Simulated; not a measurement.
# Band structure of SrCl₂ by LDA and r²SCAN

SrCl₂ in the cubic space group Fm3̄m; a = 6.800 Å. The same cell and path were run with LDA and r²SCAN. Each set has its zero at its own valence-band top.

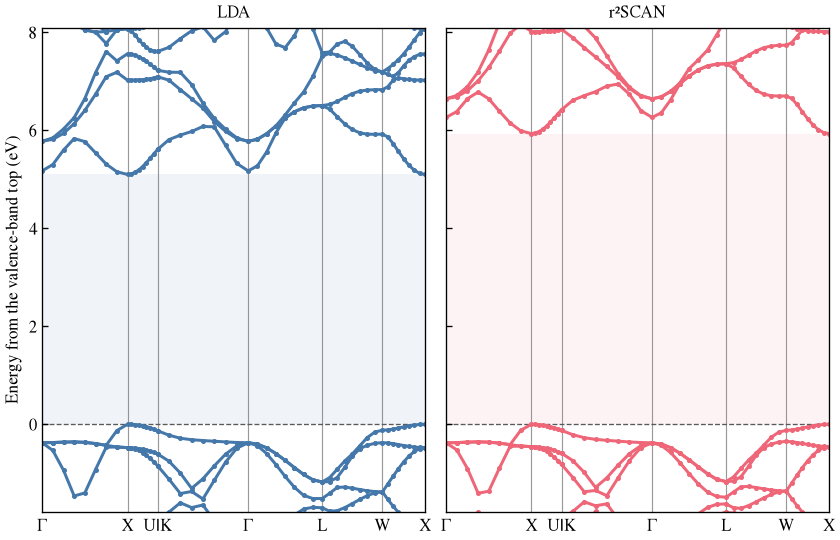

| functional | gap on the path (eV) | smallest vertical gap (eV) | valence top | conduction bottom |
| --- | --- | --- | --- | --- |
| LDA | 5.10 | 5.10 | X | X |
| r²SCAN | 5.93 | 5.93 | X | X |

r²SCAN gives the widest gap on this path, 5.93 eV, and LDA the narrowest, 5.10 eV: 0.83 eV apart. Both band edges stay at the same points.

Unless a measurement is named, the values are calculated.

Wall times of the underlying runs (SrCl2, 3 atoms, k-mesh 6×6×6), all on 2 threads of Arm Neoverse N1, shared host:

| run | level | cutoff | dense mesh | wall time |
| --- | --- | --- | --- | --- |
| cell relaxation | LDA | 420 eV | – | 4.1 s |
| SCF, dense-mesh levels and bands, from a saved state | LDA | 420 eV | 14×14×14 | 8 s |
| SCF | r2SCAN | 500 eV | – | 4.2 s |
| SCF, dense-mesh levels and bands, from a saved state | r2SCAN | 500 eV | 14×14×14 | 15 s |
